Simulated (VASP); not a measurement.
# The band structure of MgI₂, by element

A single layer of MgI₂ with a hexagonal cell, 3.3 Å from its lowest to its highest nuclei, a = 4.140 Å in the plane. Computed with PBEsol in VASP (a plane-wave cutoff of 300 eV and 9 × 9 × 1 k-points). The size of the dots shows how much of each state lies on each element, as shares of the weight projected on atoms.

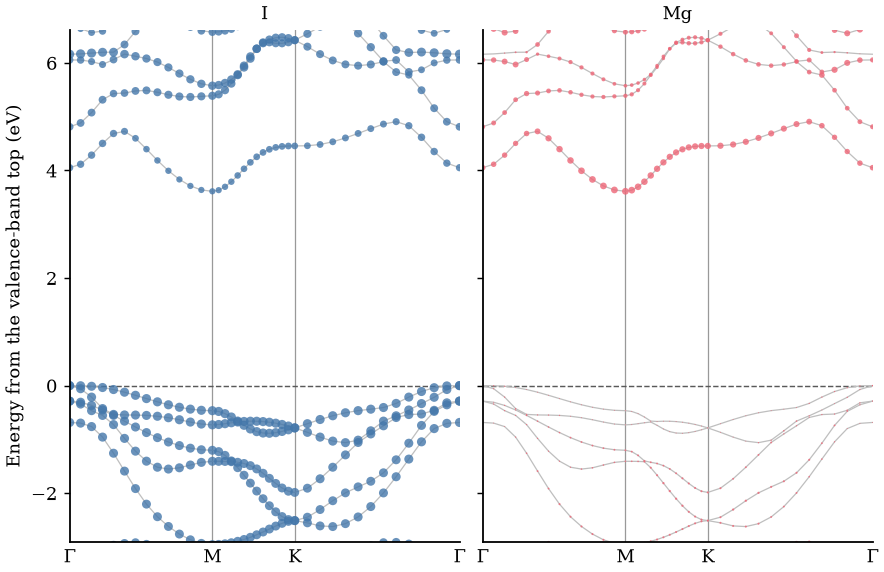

At the valence-band top, at Γ, 98 % of the weight lies on I and 2 % on Mg. At the conduction-band bottom, at M, 54 % of the weight lies on Mg and 46 % on I. On the lines shown, the highest filled state is at Γ, the lowest empty one at M. The gap between them is 3.61 eV and indirect; the smallest vertical gap is 4.05 eV, at Γ. PBEsol as a rule gives too small a gap, so the measured one is probably larger. Spin–orbit coupling is left out.

Run time: 21 s on 2 MPI ranks of AMD EPYC 7R43 (Zen 3), shared host (VASP, SCF, bands and DOS, PBEsol, MgI2, 3 atoms, k-mesh 9×9×1, cutoff 300 eV).
